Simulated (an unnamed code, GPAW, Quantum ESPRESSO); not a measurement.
## Bilayer ZnCl2: surface electronic structure

Aim: the bands that angle-resolved photoemission would see on bilayer ZnCl2, and the vacuum level.

Main program and level: unnamed code, Quantum ESPRESSO 7.5 and GPAW 26.7.0; DFT, LDA, plane-wave PAW, default files, scalar-relativistic, in the first sound run; inputs show where later runs differ.

The database entry behind the starting cell has ideal inner coordinates that were not refined, so it need not match the best structure at ambient conditions.

## (1) Set-up

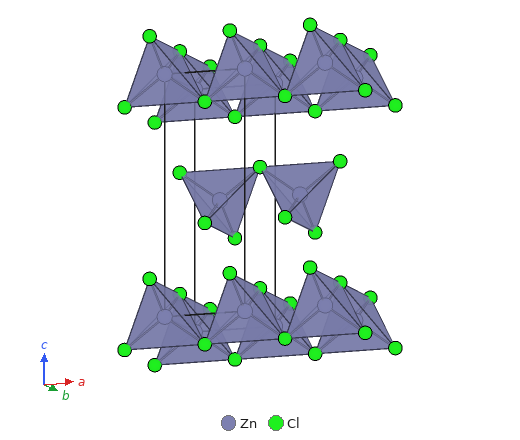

The cell as given, from a free direction (zinc blue, chlorine green). 2×1×1 cells are drawn. Some periodic images of atoms are drawn too.

## (2) The crystal that the slab is cut from

The crystal itself, as given and without relaxation, is the reference for what the surface changes.

input.yaml reads:

```yaml
crystal:
  lattice:
    - [3.7, 0.0, 0.0]
    - [0.0, 3.7, 0.0]
    - [0.0, 0.0, 10.67]
  atoms:
    - { symbol: Zn, position: [0.5, 0.5, 0.5] }
    - { symbol: Zn, position: [0.0, 0.0, 0.0] }
    - { symbol: Cl, position: [0.5, 0.0, 0.875] }
    - { symbol: Cl, position: [0.5, 0.0, 0.375] }
    - { symbol: Cl, position: [0.0, 0.5, 0.625] }
    - { symbol: Cl, position: [0.0, 0.5, 0.125] }
kpoints:
  mp_grid: { grid: [8, 8, 4] }
scf:
  occupations: { method: fermi_dirac, width: 0.02 }
  n_extra_bands: 12
hamiltonian:
  xc: lda
  pseudopotentials: { kind: paw }
output:
  forces: true
  stress: true
  efg: { contact_densities: true }
  dos:
    projected: true
    de: 0.05
    e_range: [-30, 12]
    nscf_kmesh: { grid: [10, 10, 4] }
```

On the command line:

```
$ dft run input.yaml --threads 4 --pin off --max-ram 12288MiB --backend cpu --events-out ev --progress --plain --runs-dir out
```

Numbers of over 12 decimals in the logs are rounded to 6 here.

Output:

```text
scf.n_extra_bands = 12 over 26 filled bands (N_el = 52.0): the run solves 38 bands
Engine: dft, x86_64-unknown-linux-gnu
Pseudopotentials: kind: paw
Pseudopotential: Zn, paw, valence charge 12, recommended cutoff 420 eV (normal), Zn.paw
Pseudopotential: Cl, paw, valence charge 7, recommended cutoff 420 eV (normal), Cl.paw
Functional definition: SPW92
  exchange = slater_x
  correlation = pw_c
Crystal: 6 atoms, lattice volume = 146.072 Å³
Basis set: ecut = 420 eV, 2859 PW (Γ)
Bands: 38, of which v1, the nominal top of the filled ones, is band 26 counted from 1 (25 counted from 0)
Symmetry: 16 space group operations
Space group: P42/nmc (ITA 137), of the structure as read, at distance tolerance 5.3e-5 Å
k-points: 45 of 256
Non-local potential: Zn, projectors of the file, l = 0: 2, l = 1: 2, l = 2: 3, l = 3: 1
Non-local potential: Cl, projectors of the file, l = 0: 2, l = 1: 2, l = 2: 2
PAW form: soft (Blöchl's): semilocal exchange-correlation on the pseudo side does not see the compensation charge
PAW frozen core: Zn, regenerated for the run's functional, and the local potential with it (the file was generated under x = pbe(κ = 0.804, μ = 0.219515), c = pbe(β = 0.066725))
PAW frozen core: Cl, regenerated for the run's functional, and the local potential with it (the file was generated under x = pbe(κ = 0.804, μ = 0.219515), c = pbe(β = 0.066725))
PAW one-centre angular grid: Zn, 590 points (default); XC on 64 Gauss nodes
PAW one-centre angular grid: Cl, 110 points (default); XC on 64 Gauss nodes
Initial density: superposition of atomic densities (neutral atoms: chi_scale 0, normalization atom), corrected by the library's trained network
Initial wavefunctions: pseudopotential atomic-orbital guess
Functional: x = slater, c = lda
SCF iter   1: F=—  HF=-10675.320638 eV  |F-HF|=—  |Δ(HF+E_count)|=         —  Δρ=7.08e-3  dr2=6.78e-2  ethr=1.77e-3  ⟨swp⟩=6.8  Hψ=8221  notcnv=0  defer=18
preconditioner: auto → Resta (q_TF=auto, 2.297 Å⁻¹)  ε∞=3.8  [insulator: Δε(μ)=3.418 eV  Ē_g=13.241 eV  σ=0.020 eV  W_gap=1.00  n_scr=26 (ndim 8)  ℏωp=22.2 eV  f_vac=0.078  D(μ)=0.00/eV (n_scr^D=0)  ε∞_Penn≈3.8]
SCF iter   2: F=—  HF=-10675.301487 eV  |F-HF|=—  |Δ(HF+E_count)|=   1.92e-2  Δρ=3.21e-3  dr2=1.41e-2  ethr=1.30e-4  ⟨swp⟩=3.0  Hψ=3380  notcnv=0  defer=276
SCF iter   3: F=—  HF=-10675.298609 eV  |F-HF|=—  |Δ(HF+E_count)|=   2.88e-3  Δρ=1.77e-3  dr2=2.71e-3  ethr=2.72e-5  ⟨swp⟩=2.0  Hψ=2686  notcnv=0  defer=276
SCF iter   4: F=—  HF=-10675.297356 eV  |F-HF|=—  |Δ(HF+E_count)|=   1.25e-3  Δρ=4.57e-4  dr2=2.39e-4  ethr=5.21e-6  ⟨swp⟩=2.0  Hψ=2688  notcnv=0  defer=276
SCF iter   5: F=—  HF=-10675.297347 eV  |F-HF|=—  |Δ(HF+E_count)|=   9.32e-6  Δρ=9.49e-5  dr2=1.95e-5  ethr=4.59e-7  ⟨swp⟩=2.6  Hψ=2664  notcnv=0  defer=276
SCF iter   6: F=—  HF=-10675.297354 eV  |F-HF|=—  |Δ(HF+E_count)|=   7.60e-6  Δρ=3.84e-5  dr2=2.33e-6  ethr=3.76e-8  ⟨swp⟩=2.0  Hψ=1920  notcnv=0  defer=276
SCF iter   7: F=-10675.297355 eV  HF=-10675.297355 eV  |F-HF|=6.33e-9  |Δ(HF+E_count)|=   6.49e-7  Δρ=6.75e-6  dr2=9.77e-8  ethr=1.92e-10  ⟨swp⟩=8.2  Hψ=9137  notcnv=0
SCF 1 converged in 7 iterations: F = -10675.297355 eV  dr2 = 9.77e-8
  greatest PAW one-centre occupation: 0.986 electrons in one spin orbital (limit 2), on the Zn atom at site 1 (counted from 0), in its partial waves of l = 2
NSCF: frozen V_eff on 63 k-points
SCF converged after 7 iterations
Free energy (F): -10675.297355 eV
Harris-Foulkes:  -10675.297355 eV  (|F-HF|=6.33e-9)
Internal energy: -10675.297355 eV  (E = F + TS)
E sigma→0 (E₀):  -10675.297355 eV
Fermi energy:    3.366940 eV
--- Per-component energies (eV) ---
  E_band       = -168.478542
  E_kinetic    = 903.365898
  E_local      = -5546.987854  (includes V_loc(G=0)·N_el)
  E_nonlocal   = 1360.988562
  E_hartree    = 2250.057045
  E_xc         = -690.252442
  E_vxc        = -587.261871  (∫ρ·V_xc dr)
  E_paw        = -6019.221994  (= ΣΔE_a)
  E_vpaw       = -798.700312  (= ΣTr[D̂ρ^β])
  E_aug_tail   = -0.000339  (compensation charges beyond the density's cutoff)
  E_ewald      = -2937.122482
  E_core_change = 3.876250  (= ΣΔE_core)
  E_smearing   = -0.000000  (= −TS)
  E_closure    = -0.000000  (closes the sum)
  Σ components = -10675.297355   (vs F -10675.297355, Δ=0.00e0)
--- Forces (eV/Å), atoms counted from 1 ---
  atom   1  Zn     0.00000000     0.00000000    -0.00000000
  atom   2  Zn    -0.00000000     0.00000000     0.00000000
  atom   3  Cl     0.00000000     0.00000000     0.24705615
  atom   4  Cl     0.00000000     0.00000000     0.24705615
  atom   5  Cl    -0.00000000     0.00000000    -0.24705615
  atom   6  Cl     0.00000000     0.00000000    -0.24705615
  max |Σ_I F_I| component: 2.78e-17 eV/Å
--- Stress (GPa, compression-positive) ---
       -2.975714       0.000000      -0.000000
        0.000000      -2.975714       0.000000
       -0.000000       0.000000      -2.362496
  P = ⅓ Tr σ = -2.7713 GPa (-27.713 kbar)
--- PAW observables at the nuclei: V_zz in 10²¹ V/m², potentials from the cell's mean, atoms counted from 1 ---
  atom   1  Zn V_zz =    +0.987569   η = 0.0000   by run symmetry: allowed
            electrostatic potential = -3938.119359 V   contact ρ = 165733.288752 e/Å³
  atom   2  Zn V_zz =    +0.987569   η = 0.0000   by run symmetry: allowed
            electrostatic potential = -3938.119359 V   contact ρ = 165733.288752 e/Å³
  atom   3  Cl V_zz =   -13.594480   η = 0.8181   by run symmetry: allowed
            electrostatic potential = -1773.042071 V   contact ρ = 23906.195695 e/Å³
  atom   4  Cl V_zz =   -13.594480   η = 0.8181   by run symmetry: allowed
            electrostatic potential = -1773.042071 V   contact ρ = 23906.195695 e/Å³
  atom   5  Cl V_zz =   -13.594480   η = 0.8181   by run symmetry: allowed
            electrostatic potential = -1773.042071 V   contact ρ = 23906.195695 e/Å³
  atom   6  Cl V_zz =   -13.594480   η = 0.8181   by run symmetry: allowed
            electrostatic potential = -1773.042071 V   contact ρ = 23906.195695 e/Å³
--- Band table (eV; the first three rows and the last of 45) ---
  k-point 0: bands = [... 22 lower, 1.2745, 1.4679, 1.5913, 1.5913, 5.1026, 6.4145, 7.0658, 7.5086, ... 8 higher]
  k-point 1: bands = [... 22 lower, 1.3158, 1.3158, 1.5613, 1.5613, 5.2979, 6.2155, 7.1305, 7.4455, ... 8 higher]
  k-point 2: bands = [... 22 lower, 1.3708, 1.3708, 1.5170, 1.5170, 5.7548, 5.7548, 7.2885, 7.2885, ... 8 higher]
  k-point 44: bands = [... 22 lower, 0.0984, 0.0984, 0.4451, 0.4451, 7.7439, 7.7439, 8.1454, 8.1454, ... 8 higher]
```

Elapsed: 9.4 s, on 4 threads of Intel Xeon 6975P-C (Granite Rapids), shared host; peak memory 0.72 GiB; 15 s of CPU time.

The column dr2 measures how far the density is from self-consistency, as an energy; F and HF (Harris–Foulkes) agree once it is small.

This step gave:

| Quantity | Value |
| --- | --- |
| free energy | -10675.2974 eV |
| Fermi energy | 3.367 eV |
| symmetry operations | 16 |
| pressure | -2.771 GPa |
| gap on the k-mesh | 3.511 eV |
| zero of energy | valence-band maximum |
| share of occupied states in no projected shell | 0.0078 of the occupied states in the window |

The DOS has structure finer than the step of the table below, so its rows give means over 2 eV, whole bins alone (the curve runs from -15.5 to 9.70 eV). Peaks (eV: height): total -13.3: 24.6, -5.4: 45.2, -4.9: 37.9, -0.3: 11.1; Cl 3p -2.5: 7.57, -1.4: 9.43, -1.0: 9.80, -0.3: 10.5; Zn 3d -5.4: 37.8, -4.9: 36.8; Zn 4s -5.4: 0.738, -4.1: 1.34, 5.2: 1.80, 6.1: 2.94; Zn 4p* 7.4: 5.62, 8.0: 4.56, 8.5: 3.86, 9.4: 6.79.

* holds the states left over by the projection beside any projected weight of its own. The DOS by E, zero at the valence-band maximum; means over each step; values in states/eV/cell:

```tsv
E (eV)	total	Cl 3p	Zn 3d	Zn 4s	Zn 4p*	Cl 3s
-14	4.00	0.0239	0.0606	0.188	0	3.72
-12	0	0	0	0	0	0
-10	0	0	0	0	0	0
-8	0	0	0	0	0	0
-6	7.16	0.773	6.27	0.0768	0.0157	0.0248
-4	4.76	1.25	3.01	0.368	0.0260	0.113
-2	5.88	5.25	0.430	0.0370	0.135	0.0257
0	4.19	3.95	0.207	0.00766	0.0276	0.00531
2	0	0	0	0	0	0
4	0.435	0.103	5.4e-4	0.260	0.0336	0.0384
6	2.33	0.438	0.00237	0.905	0.921	0.0626
8	3.54	0.0922	0.00349	0.0499	3.39	0.00354
```

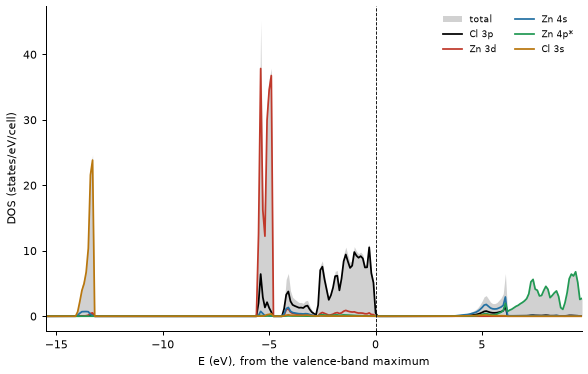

DOS, plotted against E.

Recipe: projected DOS times atomic cross section and asymmetry factor (unpolarised light, 90° from the beam), occupied states only, Fermi edge at 77 K, a Lorentzian width of 0.2 eV growing by 0.03 eV per eV of binding energy, and a resolution of 0.1 eV. Curves are cut 10 eV under the photon energy, above any shell that the free atom's threshold puts out of reach, or at the lower edge of the window: 11.2 eV at 21.2 eV, 15.5 eV at 60 eV, 15.5 eV at 100 eV, 15.5 eV at 1486.7 eV and 15.5 eV at 8047.8 eV. Matrix elements of the solid and inelastic losses aren't modelled, nor non-dipole terms, which matter above 3 keV.

How the area divides among the shells (%):

```tsv
shell	21.2 eV	60 eV	100 eV	1486.7 eV	8047.8 eV
Zn 4s	0.0	0.3	0.2	1.5	6.9
Zn 3d	8.2	73.0	74.4	51.0	10.4
Cl 3s	0.0	8.7	6.4	26.9	72.2
Cl 3p	91.7	18.0	19.0	20.5	10.4
```

[end of part 1 of 8]

[Logs are printed without paths, hosts, clocks, repeated set-up lines and the standing remarks that a program may print on its own settings, such as how far it seeks lower states.]

[Hosts, paths, dates, database ids (printed as entryN), source tags and the programs' standing remarks are cut or masked in the printed files.]

[Maps of the electrostatic potential energy from the unnamed code leave out the sawtooth potential of an applied field or a dipole correction, so their vacuum need not be flat; work functions include it.]
